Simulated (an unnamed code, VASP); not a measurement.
## Cross-check of FeBiO3 between VASP and the unnamed code

Wanted: the spread between two codes on one cell, functional and k mesh. The cell comes out of the VASP series on this material, whose earlier steps may have relaxed, scaled or displaced it; both programs get it as it stands.

Main program and level: unnamed code; plane waves, with VASP 6.6.1 beside it; relaxation of cell and atoms at LDA, DFT+U, band structure at LDA, DFT+U and single point at LDA, DFT+U.

In doubt: warnings of the run leave room for a lower electronic state, so energies may not be the lowest and differences between runs may mislead.

### Step 1. Set-up

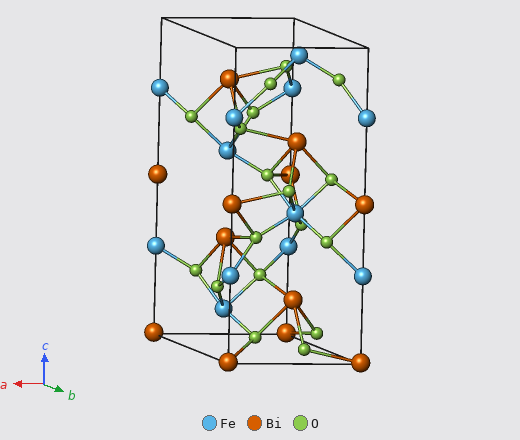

The starting structure, seen from a free direction (iron blue, bismuth orange, oxygen green). This picture shows the conventional cell, with its axes. Bonds to atoms that aren't drawn are left out. Some periodic images of atoms are drawn too.

Structure file:

```cif
data_structure
_symmetry_space_group_name_H-M 'R3c:H'
_symmetry_Int_Tables_number 161
_cell_length_a 5.5008
_cell_length_b 5.5008
_cell_length_c 13.5429
_cell_angle_alpha 90.000
_cell_angle_beta 90.000
_cell_angle_gamma 120.000
_cell_volume 354.90
loop_
_atom_site_label
_atom_site_type_symbol
_atom_site_symmetry_multiplicity
_atom_site_Wyckoff_symbol
_atom_site_fract_x
_atom_site_fract_y
_atom_site_fract_z
_atom_site_occupancy
Fe1 Fe 6 a 0.66667 0.33333 0.11154 1
Bi1 Bi 6 a 0.00000 0.00000 0.00466 1
O1 O 18 b 0.41916 0.98289 0.04434 1
```

### Step 2. The unnamed code: relaxation of cell and atoms, LDA, DFT+U

The unnamed code runs on its default PAW (the set named soft_2) files.

The relaxed volume is the usual yardstick between codes: its relative difference is about their pressure difference at one cell divided by the bulk modulus.

Input file input.yaml:

```yaml
crystal:
  lattice:
    - [2.7504224787, 1.5879571585, 4.5143035215]
    - [-2.7504224787, 1.5879571585, 4.5143035215]
    - [0.0, -3.1759143169, 4.5143035215]
  atoms:
    - { symbol: Fe, position: [0.2217903325, 0.2217903325, 0.2217903325], spin: 3.0 }
    - { symbol: Fe, position: [0.7217903325, 0.7217903325, 0.7217903325], spin: 3.0 }
    - { symbol: Bi, position: [0.9953359367, 0.9953359367, 0.9953359367] }
    - { symbol: Bi, position: [0.4953359367, 0.4953359367, 0.4953359367] }
    - { symbol: O, position: [0.3919363528, 0.5364934823, 0.9385438958] }
    - { symbol: O, position: [0.9385438958, 0.3919363528, 0.5364934823] }
    - { symbol: O, position: [0.5364934823, 0.9385438958, 0.3919363528] }
    - { symbol: O, position: [0.4385438958, 0.0364934823, 0.8919363528] }
    - { symbol: O, position: [0.0364934823, 0.8919363528, 0.4385438958] }
    - { symbol: O, position: [0.8919363528, 0.4385438958, 0.0364934823] }
hamiltonian:
  xc: lda
  pseudopotentials: { kind: paw }
  hubbard: { sites: [{ species: Fe, l: d, u_eff: 5.0 }] }
magnetization:
  spin_polarized: true
kpoints:
  mp_grid: { grid: [6, 6, 6] }
scf:
  occupations: { method: gaussian, width: 0.05 }
relax:
  f_tol: 0.01
  max_steps: 60
  cell: { stress_tol: 0.05 }
output:
  forces: true
  stress: true
```

Run with:

```console
$ dft run input.yaml --threads 4 --pin off --max-ram 9216MiB --backend cpu --events-out ev --progress --plain --runs-dir out
```

Numbers of over 12 decimals in the logs are rounded to 6 here.

Log:

```text
Fe: projections on atomic orbitals take those of the free atom [Ne] 3s2 3p6 3d6 4s2, of charge +0.00 (hamiltonian.pseudopotentials.projection_atoms); the dataset's partial waves leave at most 1.1e-6 of an orbital's norm unspanned inside its sphere
Bi: projections on atomic orbitals take those of the free atom [Xe 4f14] 5d10 6s2 6p3, of charge +0.00 (hamiltonian.pseudopotentials.projection_atoms); the dataset's partial waves leave at most 4.7e-5 of an orbital's norm unspanned inside its sphere
O: projections on atomic orbitals take those of the free atom [He] 2s2 2p4, of charge +0.00 (hamiltonian.pseudopotentials.projection_atoms); the dataset's partial waves leave at most 1.9e-8 of an orbital's norm unspanned inside its sphere
Engine: dft, x86_64-unknown-linux-gnu
Pseudopotentials: kind: paw
Pseudopotential: Fe, paw, valence charge 16, recommended cutoff 420 eV (normal), Fe.paw
Pseudopotential: Bi, paw, valence charge 15, recommended cutoff 420 eV (normal), Bi.paw
Pseudopotential: O, paw, valence charge 6, recommended cutoff 420 eV (normal), O.paw
Functional definition: SPW92
  exchange = slater_x
  correlation = pw_c
Crystal: 10 atoms, lattice volume = 118.299 Å³
Basis set: ecut = 420 eV, 2277 PW (Γ)
Bands: 63, of which v1, the nominal top of the filled ones, is band 49 counted from 1 (48 counted from 0)
Symmetry: 6 space group operations
Space group: R3c (ITA 161), of the structure as read, at distance tolerance 4.9e-5 Å
Magnetic group: BNS 161.69 (UNI 1299), of the structure as read, at distance tolerance 4.9e-5 Å
k-points: 32 of 216 (time reversal used)
Non-local potential: Fe, projectors of the file, l = 0: 3, l = 1: 2, l = 2: 3, l = 3: 1
Non-local potential: Bi, projectors of the file, l = 0: 2, l = 1: 2, l = 2: 2, l = 3: 2
Non-local potential: O, projectors of the file, l = 0: 2, l = 1: 2, l = 2: 1
PAW form: soft (Blöchl's): semilocal exchange-correlation on the pseudo side does not see the compensation charge
PAW frozen core: Fe, regenerated for the run's functional, and the local potential with it (the file was generated under x = pbe(κ = 0.804, μ = 0.219515), c = pbe(β = 0.066725))
PAW frozen core: Bi, regenerated for the run's functional, and the local potential with it (the file was generated under x = pbe(κ = 0.804, μ = 0.219515), c = pbe(β = 0.066725))
PAW frozen core: O, regenerated for the run's functional, and the local potential with it (the file was generated under x = pbe(κ = 0.804, μ = 0.219515), c = pbe(β = 0.066725))
PAW one-centre angular grid: Fe, 590 points (default); XC on 64 Gauss nodes
PAW one-centre angular grid: Bi, 590 points (default); XC on 64 Gauss nodes
PAW one-centre angular grid: O, 110 points (default); XC on 64 Gauss nodes
Initial density: superposition of atomic densities (chi_scale 0.1, normalization cell, long waves kept (reshape's long-wave potential 0.00 eV rms))
Starting moments: Σ|m| = 6 μB on 2 of 10 sites
Initial wavefunctions: pseudopotential atomic-orbital guess
Functional: x = slater, c = lda
SCF iter   1: F=—  HF=-36338.512161 eV  |F-HF|=—  |Δ(HF+E_count)|=         —  Δρ=1.72e-1 (↑9.02e-2 ↓1.72e-1)  dr2=8.61e1  dr2_m=2.12e0  M=3.810 μB ∫|m|=3.943 μB  β_m=0.30  ethr=3.10e-3  ⟨swp⟩=6.0  Hψ=14303  notcnv=0  defer=15
preconditioner: auto → Kerker (q_TF=auto, 2.644 Å⁻¹)  [metal: Δε(μ)=0.005 eV  Ē_g=15.299 eV  σ=0.050 eV  W_gap=0.06  n_scr=26 (ndim 8)  ℏωp=30.9 eV  f_vac=0.000  D(μ)=10.41/eV (n_scr^D=136)]
spin=Collinear: Kerker preconditioning applied to the charge; magnetization (m = ρ↑ − ρ↓) channel mixes plain (no charge-response kernel on spin).
SCF iter   2: F=—  HF=-36335.407251 eV  |F-HF|=—  |Δ(HF+E_count)|=    3.10e0  Δρ=1.50e-1 (↑6.79e-2 ↓1.50e-1)  dr2=1.55e1  dr2_m=9.86e0  M=9.668 μB ∫|m|=9.668 μB  β_m=1.00  ethr=3.10e-3  ⟨swp⟩=4.0  Hψ=9424  notcnv=0  defer=356
SCF iter   3: F=—  HF=-36333.471549 eV  |F-HF|=—  |Δ(HF+E_count)|=    1.94e0  Δρ=4.91e-2 (↑3.55e-2 ↓4.91e-2)  dr2=6.22e0  dr2_m=1.47e-1  M=10.000 μB ∫|m|=10.000 μB  β_m=1.00  ethr=3.10e-3  ⟨swp⟩=2.6  Hψ=8493  notcnv=0  defer=370
SCF iter   4: F=—  HF=-36334.160113 eV  |F-HF|=—  |Δ(HF+E_count)|=   6.89e-1  Δρ=4.67e-2 (↑1.53e-2 ↓4.67e-2)  dr2=2.73e0  dr2_m=5.41e-1  M=9.334 μB ∫|m|=9.335 μB  β_m=0.30  ethr=3.10e-3  ⟨swp⟩=2.5  Hψ=8194  notcnv=0  defer=373
SCF iter   5: F=—  HF=-36334.482660 eV  |F-HF|=—  |Δ(HF+E_count)|=   3.23e-1  Δρ=1.67e-2 (↑7.46e-3 ↓1.67e-2)  dr2=4.69e-1  dr2_m=6.46e-2  M=10.000 μB ∫|m|=10.001 μB  β_m=1.00  ethr=2.79e-3  ⟨swp⟩=2.5  Hψ=7421  notcnv=0  defer=369
SCF iter   6: F=—  HF=-36334.855370 eV  |F-HF|=—  |Δ(HF+E_count)|=   3.73e-1  Δρ=9.44e-3 (↑6.26e-3 ↓9.44e-3)  dr2=3.07e-1  dr2_m=4.19e-3  M=10.000 μB ∫|m|=10.002 μB  β_m=1.00  ethr=4.78e-4  ⟨swp⟩=1.9  Hψ=4673  notcnv=0  defer=367
SCF iter   7: F=—  HF=-36335.087410 eV  |F-HF|=—  |Δ(HF+E_count)|=   2.32e-1  Δρ=4.13e-3 (↑4.13e-3 ↓3.84e-3)  dr2=8.78e-2  dr2_m=8.04e-4  M=10.000 μB ∫|m|=10.002 μB  β_m=0.30  ethr=3.13e-4  ⟨swp⟩=2.2  Hψ=5188  notcnv=0  defer=367
Mixer restart at iter 7: flushing history
spin-set hold released at iteration 7 (site moments contracting): the magnetisation degrees of freedom join the quasi-Newton model from the next iteration; the mixer history was flushed
[...]
SCF iter  12: F=—  HF=-36335.434378 eV  |F-HF|=—  |Δ(HF+E_count)|=   1.17e-2  Δρ=1.17e-3 (↑6.89e-4 ↓1.17e-3)  dr2=5.37e-3  dr2_m=7.91e-5  M=10.000 μB ∫|m|=10.004 μB  β_m=0.30  ethr=1.99e-6  ⟨swp⟩=2.0  Hψ=4037  notcnv=0  defer=366
Mixer restart at iter 12: flushing history
spin-set hold released at iteration 12 (site moments contracting): the magnetisation degrees of freedom join the quasi-Newton model from the next iteration; the mixer history was flushed
SCF iter  13: F=—  HF=-36335.440277 eV  |F-HF|=—  |Δ(HF+E_count)|=   5.90e-3  Δρ=4.41e-4 (↑3.51e-4 ↓4.41e-4)  dr2=1.01e-3  dr2_m=3.86e-5  M=10.000 μB ∫|m|=10.004 μB  β_m=0.57  ethr=1.99e-6  ⟨swp⟩=2.1  Hψ=6660  notcnv=0  defer=366
SCF iter  14: F=—  HF=-36335.447146 eV  |F-HF|=—  |Δ(HF+E_count)|=   6.87e-3  Δρ=1.15e-3 (↑4.12e-4 ↓1.15e-3)  dr2=2.92e-3  dr2_m=1.80e-4  M=10.000 μB ∫|m|=10.005 μB  β_m=0.51  ethr=1.03e-6  ⟨swp⟩=2.0  Hψ=7158  notcnv=0  defer=366
SCF iter  15: F=—  HF=-36335.446881 eV  |F-HF|=—  |Δ(HF+E_count)|=   2.65e-4  Δρ=1.51e-4 (↑1.41e-4 ↓1.51e-4)  dr2=3.49e-5  dr2_m=1.03e-5  M=10.000 μB ∫|m|=10.004 μB  β_m=0.76  ethr=1.03e-6  ⟨swp⟩=2.1  Hψ=6907  notcnv=0  defer=366
SCF iter  16: F=—  HF=-36335.446911 eV  |F-HF|=—  |Δ(HF+E_count)|=   2.94e-5  Δρ=1.03e-4 (↑1.88e-5 ↓1.03e-4)  dr2=1.15e-5  dr2_m=2.46e-6  M=10.000 μB ∫|m|=10.004 μB  β_m=0.88  ethr=3.56e-8  ⟨swp⟩=2.0  Hψ=6687  notcnv=0  defer=366
SCF iter  17: F=—  HF=-36335.446911 eV  |F-HF|=—  |Δ(HF+E_count)|=   4.28e-7  Δρ=2.48e-5 (↑1.11e-5 ↓2.48e-5)  dr2=9.82e-7  dr2_m=1.16e-7  M=10.000 μB ∫|m|=10.004 μB  β_m=0.89  ethr=1.18e-8  ⟨swp⟩=1.9  Hψ=4809  notcnv=0  defer=366
SCF iter  18: F=—  HF=-36335.446911 eV  |F-HF|=—  |Δ(HF+E_count)|=   8.43e-8  Δρ=8.66e-6 (↑8.66e-6 ↓7.86e-6)  dr2=1.95e-7  dr2_m=1.73e-9  M=10.000 μB ∫|m|=10.004 μB  β_m=0.75  ethr=1.00e-9  ⟨swp⟩=2.0  Hψ=6800  notcnv=0  defer=366
SCF iter  19: F=-36335.446911 eV  HF=-36335.446911 eV  |F-HF|=9.50e-9  |Δ(HF+E_count)|=   5.20e-8  Δρ=3.01e-6 (↑1.72e-6 ↓3.01e-6)  dr2=1.75e-8  dr2_m=8.72e-10  M=10.000 μB ∫|m|=10.004 μB  ethr=1.02e-10  ⟨swp⟩=2.2  Hψ=7564  notcnv=0
SCF 1 converged in 19 iterations: F = -36335.446911 eV  dr2 = 1.75e-8
a single-point calculation of the run's input, under the relaxation's own `scf.mixing.negative_modes` where the relaxation goes by `scf.lower_state_search: light` itself or types `scf.max_iter`, was made at the relaxed geometry, from the atoms, in 19 SCF iterations in all. It converged +0.0 meV from the relaxation's final energy, with moments (3.88, 3.88, 0.01, 0.01, 0.21, 0.21, 0.21, 0.21, 0.21, 0.21 Bohr magnetons, atom by atom), which does not count as lower, and the relaxation's result stands. No further magnetic order was relaxed to its end, and one can end lower (see `relax.adjacent_minimum`). Of at least 1 other set(s) of starting moments it isn't known whether they lead lower.
SCF converged after 6 iterations
Magnetization: 10.0000 μB (54.0000 up, 44.0000 down)
Absolute magnetization: 10.0041 μB (∫|ρ↑−ρ↓|, with the PAW one-centre terms)
Spin contamination: 0.0093 ħ² per cell (⟨S²⟩ above its minimum at these occupations)
Per-site moments (μB) at R_I (Å): [(3.875936, 0.804675), (3.875936, 0.804675), (0.010328, 0.948199), (0.010328, 0.948199), (0.205019, 0.804675), (0.205019, 0.804675), (0.205019, 0.804675), (0.205019, 0.804675), (0.205019, 0.804675), (0.205019, 0.804675)]
Free energy (F): -36335.446911 eV
Harris-Foulkes:  -36335.446911 eV  (|F-HF|=0.00e0)
Internal energy: -36335.446911 eV  (E = F + TS)
E sigma→0 (E₀):  -36335.446911 eV
Fermi energy:    12.268852 eV
--- Per-component energies (eV) ---
  E_band       = -754.266339
  E_kinetic    = 2320.162495
  E_local      = -9773.516473  (includes V_loc(G=0)·N_el)
  E_nonlocal   = 1894.398975
  E_hartree    = 3681.363688
  E_xc         = -966.910045
  E_vxc        = -1147.133529  (∫ρ·V_xc dr)
  E_hubbard    = 3.425259  (on-site DFT+U / exact-exchange correction)
  E_vhub       = -22.214790  (the Hubbard potential's part of the band-sum identity)
  E_paw        = -24196.958296  (= ΣΔE_a)
  E_vpaw       = -1388.706276  (= ΣTr[D̂ρ^β])
  E_aug_tail   = 0.015608  (compensation charges beyond the density's cutoff)
  E_ewald      = -9298.802953
  E_core_change = 1.374831  (= ΣΔE_core)
  E_smearing   = -0.000000  (= −TS)
  E_closure    = 0.000000  (closes the sum)
  Σ components = -36335.446911   (vs F -36335.446911, Δ=0.00e0)
--- Forces (eV/Å), atoms counted from 1 ---
  atom   1  Fe    -0.00000000    -0.00000000    -0.00097427
  atom   2  Fe    -0.00000000    -0.00000000    -0.00097427
  atom   3  Bi    -0.00000000     0.00000000     0.00077227
  atom   4  Bi     0.00000000     0.00000000     0.00077227
  atom   5  O      0.00032612     0.00020960     0.00006742
  atom   6  O     -0.00034458     0.00017762     0.00006742
  atom   7  O      0.00001846    -0.00038723     0.00006742
  atom   8  O     -0.00001846    -0.00038723     0.00006742
  atom   9  O     -0.00032612     0.00020960     0.00006742
  atom  10  O      0.00034458     0.00017762     0.00006742
  max |Σ_I F_I| component: 5.02e-7 eV/Å
--- Stress (GPa, compression-positive) ---
       -0.008616       0.000000       0.000000
        0.000000      -0.008616       0.000000
        0.000000       0.000000       0.005834
  P = ⅓ Tr σ = -0.0038 GPa (-0.038 kbar)
--- Relaxed structure (8 steps of the walk, 8 accepted, 2 SCFs on fresh bases) ---
  F+E_penalty+E_count = -36335.44691112 eV   max|allowed force component| = 9.743e-4 eV/Å   (the final SCF, on the basis selected at the relaxed cell)
  cell:  # Å, volume = 121.1152 Å³
    - [2.768609, 1.598457, 4.561260]
    - [-2.768609, 1.598457, 4.561260]
    - [0, -3.196914, 4.561260]
  atoms:
    - { symbol: Fe, position: [0.223719, 0.223719, 0.223719] }
    - { symbol: Fe, position: [0.723719, 0.723719, 0.723719] }
    - { symbol: Bi, position: [0.997756, 0.997756, 0.997756] }
    - { symbol: Bi, position: [0.497756, 0.497756, 0.497756] }
    - { symbol: O, position: [0.387262, 0.540629, 0.934734] }
    - { symbol: O, position: [0.934734, 0.387262, 0.540629] }
    - { symbol: O, position: [0.540629, 0.934734, 0.387262] }
    - { symbol: O, position: [0.434734, 0.040629, 0.887262] }
    - { symbol: O, position: [0.040629, 0.887262, 0.434734] }
    - { symbol: O, position: [0.887262, 0.434734, 0.040629] }
```

Wall time 98 s (4 threads of Intel Xeon Platinum 8375C at 2.90GHz (Ice Lake), shared host); peak memory 1 GiB.

(Continued in part 2 of 3.)

[Lines on the potential files, build, host, timing and source positions are cut from VASP's logs without a mark.]

[Logs are printed without paths, hosts, clocks, repeated set-up lines and the standing remarks that a program may print on its own settings, such as how far it seeks lower states.]

[Hosts, paths, dates, database ids (printed as entryN), source tags and the programs' standing remarks are cut or masked in the printed files.]
